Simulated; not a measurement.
# Pb_Ga in GaN (F-43m), charge +1, part 2 of 2

One charge state (+1) of a substitutional impurity in GaN (F-43m), run in a cell of 54 host atoms with 1 Ga taken out and 1 Pb put in.

Plane-wave PAW DFT, r2SCAN; relaxation and single points of a defect supercell at fixed charge in a uniform background.

So far: The structure; Relaxation, r2SCAN.

## Step 2: Relaxation, r2SCAN (continued)

Level of this step: plane-wave PAW DFT, r2SCAN; relaxation of all atoms of a defect supercell at fixed charge in a uniform background; PAW set soft_1.

The steps of the relaxation:

| step | energy less that of the first step (eV) | largest force component (eV/Å) |
| --- | --- | --- |
| 1 | 0.0000 | 3.9713 |
| 2 | -2.8478 | 1.3109 |
| 3 | -3.4560 | 0.2049 |
| 4 | -3.4602 | 0.2266 |
| 5 | -3.4643 | 0.0470 |
| 6 | -3.4646 | 0.0103 |

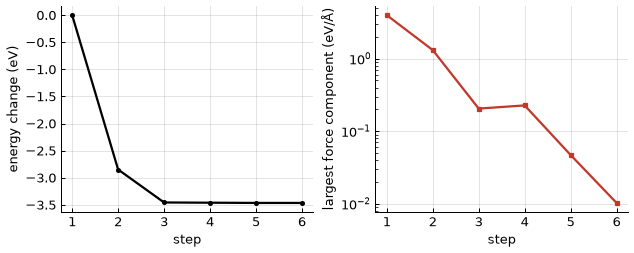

Energy and largest force along the relaxation.

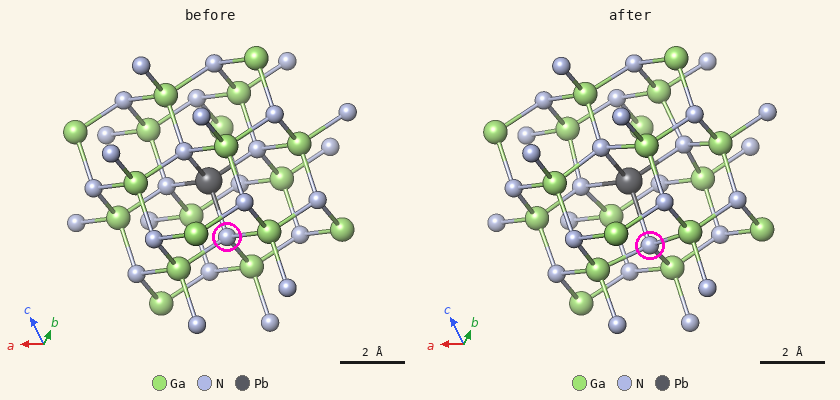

Before and after: the atoms that start within 5 Å of the centre. N34, which moves most, is ringed if it is among them.

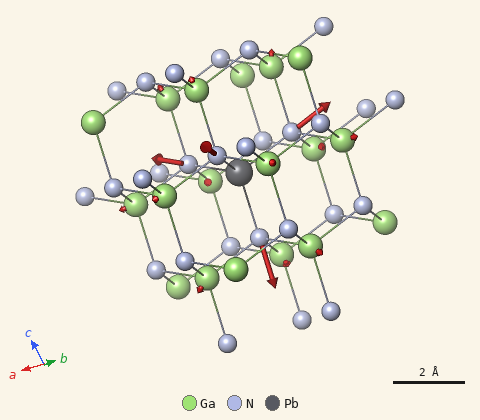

Displacements in the relaxation from the typed sites near the centre, exaggerated, the mean shift taken out; the longest in the cell stands for 0.29 Å.

The atoms that moved most (Å, from the sites as typed, ahead of the random displacement, the mean shift of all atoms taken out):

| atom | dx | dy | dz | length |
| --- | --- | --- | --- | --- |
| N34 | -0.168 | -0.168 | 0.169 | 0.291 |
| N18 | 0.161 | -0.158 | -0.160 | 0.276 |
| N30 | -0.153 | 0.156 | -0.155 | 0.268 |
| N36 | 0.138 | 0.138 | 0.136 | 0.238 |
| Ga51 | -0.034 | 0.014 | 0.037 | 0.052 |
| Ga21 | 0.012 | -0.034 | 0.038 | 0.052 |
| Ga33 | -0.037 | -0.036 | -0.005 | 0.052 |
| Ga13 | 0.036 | 0.014 | -0.033 | 0.051 |

The largest force component ends at 0.0103 eV/Å, within the tolerance of 0.02 eV/Å. The energy fell by 3.46 eV, counted from the randomly displaced start.

Neighbours of Pb35 at the end:

| atom | distance (Å) |
| --- | --- |
| N36 | 2.196 |
| N30 | 2.216 |
| N18 | 2.221 |
| N34 | 2.231 |
| Ga33 | 3.221 |
| Ga17 | 3.221 |
| Ga29 | 3.222 |
| Ga21 | 3.226 |
| Ga5 | 3.228 |
| Ga51 | 3.228 |
| Ga47 | 3.231 |
| Ga23 | 3.232 |
| Ga13 | 3.233 |
| Ga25 | 3.234 |
| Ga53 | 3.234 |
| Ga31 | 3.237 |

## Step 3: Levels and charges at this geometry

This run also reports how far each state near the gap is spread, and the spin density at the nuclei.

Input file qp1_M2.point/input.yaml:

```yaml
crystal:
  checkpoint: "../qp1_M2.relax.run"
  host: checkpoint
total_charge: 1
basis:
  ecutwfc: 500
  xc_grid: 2
hamiltonian:
  xc: r2scan
  pseudopotentials: { kind: paw, paw: { folder: soft_1 } }
kpoints:
  mp_grid: { grid: [2, 2, 2], shift: [0.5, 0.5, 0.5] }
magnetization:
  spin_polarized: true
  initial_magnetization: 2
  spin_locking: { lock_magnetization: hard }
scf:
  occupations: { method: fixed }
  max_iter: 100
output:
  forces: true
  eigenvalues: true
  charged_corrections:
    epsilon: 6.0
    static_epsilon: 10.56
    defect_position: [0.333333, 0.666667, 0.666667]
  eigenstates: { localisation: true }
  populations: true
  efg: {}
checkpoint:
  read: "../qp1_M2.relax.run"
  write: "../qp1_M2.point.run"
  compress: false
  write_wavefunctions: false
  write_every: 100000
```

On the command line:

```sh
$ dft run input.yaml --threads 4 --pin off --max-ram 15073MiB --backend cpu --events-out ev --progress --plain --runs-dir out
```

Numbers of over 12 decimals in the logs are rounded to 6 here.

Log:

```text
[...]
crystal.checkpoint: the structure is that of <dir>, a `relax` run, at its step 6: its result, under r2scan at a charge of 1 e; 54 atoms read, 0 with a starting moment; crystal.structure_sha256 for this input is
Pb: output.efg is read without spin–orbit coupling, which moves field gradients at and beside such atoms by some per cent and up to a factor of two; PAW files take it under magnetization.noncollinear and magnetization.spin_orbit
[...]
Crystal: 54 atoms, lattice volume = 614.353 Å³
Basis set: ecut = 500 eV, 15593 PW (Γ), exchange–correlation on 144×144×144 points (8 copies of the dense FFT grid, shifted against one another)
Bands: 298, of which v1, the nominal top of the filled ones, is band 243 counted from 1 (242 counted from 0)
Symmetry: 1 space group operations
[...]
k-points: 4 of 8 (time reversal used)
[...]
Stability of the state it starts from, as read at its close in the collinear treatment: not read, because the mixer in use, unlike msr1, does not test its closes by its own steps (another_mixer); its run was given moments
Starting moments: Σ|m| = 2 μB on 54 of 54 sites; this step starts from the density that it was given
[...]
SCF iter   1: F=—  HF=-120899.476074 eV  |F-HF|=—  |Δ(HF+E_count)|=         —  Δρ=9.89e-7 (↑9.54e-7 ↓9.89e-7)  dr2=2.14e-8  dr2_τ=1.06e-10  dr2_m=3.07e-11  M=2.000 μB ∫|m|=2.339 μB  β_m=1.20  ethr=1.40e-11  ⟨swp⟩=3.4  Hψ=5880  notcnv=0
[...]
SCF iter   2: F=-120899.476074 eV  HF=-120899.476074 eV  |F-HF|=3.39e-9  |Δ(HF+E_count)|=   2.94e-9  Δρ=7.26e-7 (↑7.26e-7 ↓7.26e-7)  dr2=1.30e-8  dr2_τ=6.24e-11  dr2_m=1.95e-12  M=2.000 μB ∫|m|=2.339 μB  ethr=4.41e-12  ⟨swp⟩=2.0  Hψ=4360  notcnv=0
SCF 1 converged in 2 iterations: F = -120899.476074 eV  dr2 = 1.30e-8
[...]
this state was not tested for a lower state beside it, because the mixer in use, unlike msr1, does not test its closes by its own steps (another_mixer; see scf.mixing.algorithm and scf.lower_state_search)
SCF converged after 2 iterations
Magnetization: 2.0000 μB (244.0000 up, 242.0000 down)
Absolute magnetization: 2.2923 μB (∫|ρ↑−ρ↓|, with the PAW one-centre terms)
[...]
Per-site moments (μB) at R_I (Å): [(0.000507751, 0.802538), (0.020801, 0.802538), (0.000508596, 0.803429), [... 51 left out ...]
Free energy (F): -120899.476074 eV
[...]
Internal energy: -120899.476074 eV  (E = F + TS)
E sigma→0 (E₀):  -120899.476074 eV
Fermi energy:    10.818414 (↑ 11.879146, ↓ 9.757681) eV
[...]
--- Forces (eV/Å), atoms counted from 1 ---
  atom   1  Ga     0.00044668     0.00123152     0.00036125
  atom   2  N     -0.00004415    -0.00094808    -0.00012168
  [... 15 atoms left out ...]
  atom  18  N     -0.00156792    -0.00323877     0.00305746
  [... 6 atoms left out ...]
  atom  25  Ga     0.00112768     0.00311546    -0.00290538
  [... 3 atoms left out ...]
  atom  29  Ga    -0.00000041     0.00041116    -0.00170129
  atom  30  N     -0.00510411    -0.00205228     0.00442184
  atom  31  Ga     0.00167427     0.00326766     0.00077655
  [... 2 atoms left out ...]
  atom  34  N     -0.00004515     0.00161605     0.00118891
  atom  35  Pb     0.00352387    -0.00172088     0.00559840
  atom  36  N     -0.01033147    -0.00898146    -0.00236683
  [... 10 atoms left out ...]
  atom  47  Ga     0.00207852     0.00008204    -0.00099568
  [... 5 atoms left out ...]
  atom  53  Ga     0.00073274    -0.00011883    -0.00046299
  [... 1 atom left out ...]
  max |Σ_I F_I| component: 3.64e-3 eV/Å
--- PAW observables at the nuclei: V_zz in 10²¹ V/m², potentials from the cell's mean, atoms counted from 1 ---
  [... 34 lines on atoms farther from the defect left out ...]
  atom  18  N  V_zz =    +0.629447   η = 0.8278   by run symmetry: allowed
            electrostatic potential = -518.529365 V   contact ρ = 1413.854865 e/Å³   contact ρ_s (e/Å³): all electrons +1.289485, valence +1.583938
  [... 12 lines on atoms farther from the defect left out ...]
  atom  25  Ga V_zz =    -2.130633   η = 0.4822   by run symmetry: allowed
[...]
atom  29  Ga V_zz =    -1.922885   η = 0.2870   by run symmetry: allowed
[...]
atom  30  N  V_zz =    -0.536400   η = 0.7364   by run symmetry: allowed
[...]
atom  31  Ga V_zz =    -2.141253   η = 0.0728   by run symmetry: allowed
[...]
atom  34  N  V_zz =    +0.804215   η = 0.6047   by run symmetry: allowed
[...]
atom  35  Pb V_zz =    -7.915019   η = 0.6624   by run symmetry: allowed
[...]
atom  36  N  V_zz =    -0.786627   η = 0.4271   by run symmetry: allowed
[...]
atom  47  Ga V_zz =    -2.117628   η = 0.2557   by run symmetry: allowed
[...]
atom  53  Ga V_zz =    -2.100886   η = 0.1883   by run symmetry: allowed
[...]
--- Charged-cell corrections in eV (Makov–Payne, q = +1.000 e, ε = 6.000 of the electrons, 10.560 with the ions) ---
[...]
E_corr1          = +0.407697  (monopole, q²α_M/2εL)
  F Makov-Payne    = n/a  (the rows are of the electrons' constant alone; dft place-levels tells what screens the charge)
[...]
--- Band table (eV; the first three rows and the last of 8) ---
[...]
[... further k-points left out ...]
--- Löwdin populations: 54 sites ---
  site symbol       q [e]    m [muB]
     0     Ga     12.1481    -0.0035
     1      N      5.7891     0.0275
  [... 15 atoms left out ...]
    17      N      5.7780     0.2890
  [... 6 atoms left out ...]
    24     Ga     12.1617    -0.0075
  [... 3 atoms left out ...]
    28     Ga     12.1613    -0.0075
    29      N      5.7809     0.2760
    30     Ga     12.1609    -0.0056
  [... 2 atoms left out ...]
    33      N      5.7728     0.3119
    34     Pb     12.8701     0.1522
    35      N      5.7917     0.2293
  [... 10 atoms left out ...]
    46     Ga     12.1615    -0.0071
  [... 5 atoms left out ...]
    52     Ga     12.1609    -0.0056
  [... 1 atom left out ...]
  spilling = 0.001765 (of n_electrons = 486.000000)
```

Run time: 2.1 min. Hardware: 4 threads of Arm Neoverse V1, shared host; peak memory 4.8 GiB.

States next to the filling edge at the first k-point, on the run's own zero (eigenstates.tsv). The participation number counts the atoms that a state is spread over, of 54; bands count from 0.

| spin | band | energy (eV) | occupation | participation | largest share on | share |
| --- | --- | --- | --- | --- | --- | --- |
| down | 236 | 9.015 | 1.00 | 28.6 | N42 | 0.06 |
| down | 237 | 9.084 | 1.00 | 29.6 | N16 | 0.06 |
| down | 238 | 9.098 | 1.00 | 29.1 | N32 | 0.07 |
| down | 239 | 9.316 | 1.00 | 27.6 | N30 | 0.09 |
| down | 240 | 9.340 | 1.00 | 27.5 | N34 | 0.09 |
| down | 241 | 9.758 | 1.00 | 27.8 | N30 | 0.08 |
| down | 242 | 9.787 | 0.00 | 25.9 | N34 | 0.10 |
| down | 243 | 12.215 | 0.00 | 19.1 | Pb35 | 0.12 |
| down | 244 | 13.166 | 0.00 | 25.1 | Pb35 | 0.11 |
| down | 245 | 14.188 | 0.00 | 44.7 | Pb35 | 0.06 |
| down | 246 | 14.339 | 0.00 | 44.6 | Pb35 | 0.06 |
| up | 238 | 8.922 | 1.00 | 30.7 | N30 | 0.07 |
| up | 239 | 9.128 | 1.00 | 36.0 | N50 | 0.05 |
| up | 240 | 9.143 | 1.00 | 35.6 | N42 | 0.05 |
| up | 241 | 9.580 | 1.00 | 35.4 | N40 | 0.04 |
| up | 242 | 9.596 | 1.00 | 35.5 | N42 | 0.04 |
| up | 243 | 11.537 | 1.00 | 9.1 | Pb35 | 0.20 |
| up | 244 | 12.898 | 0.00 | 47.9 | Pb35 | 0.05 |
| up | 245 | 14.085 | 0.00 | 37.5 | Pb35 | 0.08 |
| up | 246 | 14.249 | 0.00 | 34.4 | Pb35 | 0.10 |
| up | 247 | 14.250 | 0.00 | 34.3 | Pb35 | 0.10 |
| up | 248 | 14.498 | 0.00 | 50.3 | Ga9 | 0.03 |

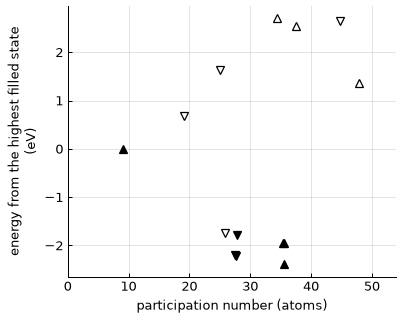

States next to the filling edge at the first k-point: energy against spread. Filled marks are occupied, open marks empty; triangles up and down are the spins.

Under r2SCAN at the first k-point of a 2×2×2 shifted mesh, the highest filled state is spin up, spread over 9 of 54 atoms, and the lowest empty one, 1.75 eV below it, is spin down, spread over 26 of 54 atoms.

Löwdin populations of the atoms near the centre, and their excess over far atoms of the same element, which can also hold differences between inequivalent host sites (the log counts sites from 0):

| atom | distance from the centre (Å) | electrons | excess |
| --- | --- | --- | --- |
| Pb35 | 0.01 | 12.870 | - |
| N36 | 2.19 | 5.792 | 0.004 |
| N30 | 2.21 | 5.781 | -0.007 |
| N18 | 2.23 | 5.778 | -0.010 |
| N34 | 2.24 | 5.773 | -0.015 |
| Ga47 | 3.22 | 12.161 | 0.015 |
| Ga53 | 3.22 | 12.161 | 0.014 |
| Ga29 | 3.22 | 12.161 | 0.014 |

The largest moments in the atoms' spheres: N34 0.25, N18 0.23, N30 0.22, N36 0.19, Pb35 0.08, N50 0.07 μB.

Isotropic hyperfine couplings from the contact spin densities (Fermi contact term with core polarisation, no dipolar part), the largest:

| atom | isotope | distance from the centre (Å) | contact spin density (e/Å³) | A (MHz) |
| --- | --- | --- | --- | --- |
| Pb35 | 207Pb | 0.01 | 163 | 11420.5 |
| Ga51 | 69Ga | 3.23 | -0.429 | -34.2 |
| Ga21 | 69Ga | 3.23 | -0.414 | -33.0 |
| N34 | 14N | 2.24 | 1.34 | 32.1 |
| Ga13 | 69Ga | 3.23 | -0.399 | -31.8 |
| Ga33 | 69Ga | 3.23 | -0.397 | -31.6 |
| N18 | 14N | 2.23 | 1.29 | 30.9 |
| N30 | 14N | 2.21 | 1.26 | 30.2 |
| Ga25 | 69Ga | 3.23 | -0.366 | -29.2 |
| Ga17 | 69Ga | 3.23 | -0.362 | -28.9 |

From the caveats of place-levels on the r2SCAN run of this state at a 2×2×2 shifted mesh, each cut to its opening words:

- charge +1 (2 μB): it parts from the run at its places by a charge that spreads by about 2.4 Å along one vector (1.3 Å or more is wide), by its potential at epsilon 6, taken for [...]
- charge +1 (2 μB): its alignment with the host at atomic sites is doubtful: the mean over the far sites moves by +0.0712 eV from their farther parts to their nearer, more than [...]
- charge +1 (2 μB): its moments are held at its close (magnetization.spin_locking), by a field of 1.139 eV a Bohr magneton, and its energy and levels are of the state that this [...]
- charge +1 (2 μB): filled levels lie above empty ones at the fixed electron count
- charge +1 (2 μB): flagged: stability check not made

## Step 4: What came out

```json
{"charge": "+1", "total moment": "2.00 μB, locked in the input", "energy over the lowest state of this charge, uncorrected": "2.58 eV", "energy gained in the first finished relaxation of this state as set up": "3.46 eV, from the randomly displaced start", "largest displacement from the ideal sites": "0.29 Å", "neighbours of Pb35": "N 2.20, N 2.22, N 2.22, N 2.23, Ga 3.22, Ga 3.22, Ga 3.22, Ga 3.23, Ga 3.23, Ga 3.23, Ga 3.23, Ga 3.23, Ga 3.23, Ga 3.23 Å", "correction by place-levels, image charge and alignment (r2SCAN)": "0.45 eV", "move of Pb35 off its site": "0.01 Å", "highest filled state at the first k-point": "spin up, spread over 9 of 54 atoms", "lowest empty state at the first k-point": "1.75 eV below it, spin down, spread over 26 of 54 atoms", "largest moment in an atom's sphere": "0.25 μB on N34; 1 other comes within a tenth of that", "largest contact hyperfine coupling": "11420 MHz (207Pb, Pb35)"}
```

In words: At charge +1 the cell relaxes by 3.46 eV from its start (a figure that depends in part on that start) in its first finished relaxation; after the last one (r2SCAN) atoms stand up to 0.29 Å from the ideal sites; at the first k-point the highest filled state is spread over 9 of 54 atoms and the lowest empty one lies 1.75 eV below it. place-levels (r2SCAN) holds charge +1 at 0 μB (lowest) and 2 μB (2.49 eV over the lowest), and puts (+1/0) at 2.24 eV (no change of the lowest state) above the valence top, with a gap of 2.17 eV. Another run of this charge, with another spin or start, lies 2.58 eV lower under r2SCAN at a 2×2×2 shifted mesh, so this is not the ground state. The energy fell by 3.465 eV from the randomly displaced start; against the sites as typed, N34 ends farthest off, by 0.29 Å, once the mean shift is taken out. Limits: r2SCAN makes the gap too small and tends to spread out bound carriers; spin–orbit coupling, which can matter with heavy atoms, is left out.

[Logs are printed without paths, hosts, clocks, repeated set-up lines and the standing remarks that a program may print on its own settings, such as how far it seeks lower states.]

[Hosts, paths, dates, database ids (printed as entryN), source tags and the programs' standing remarks are cut or masked in the printed files.]

[A defect's name tells the site on which it was built; relaxed atoms can leave that site.]

[For some hosts the program warned that the k-mesh of the response run may be too coarse for force constants and the static dielectric constant; such warnings are not shown here.]
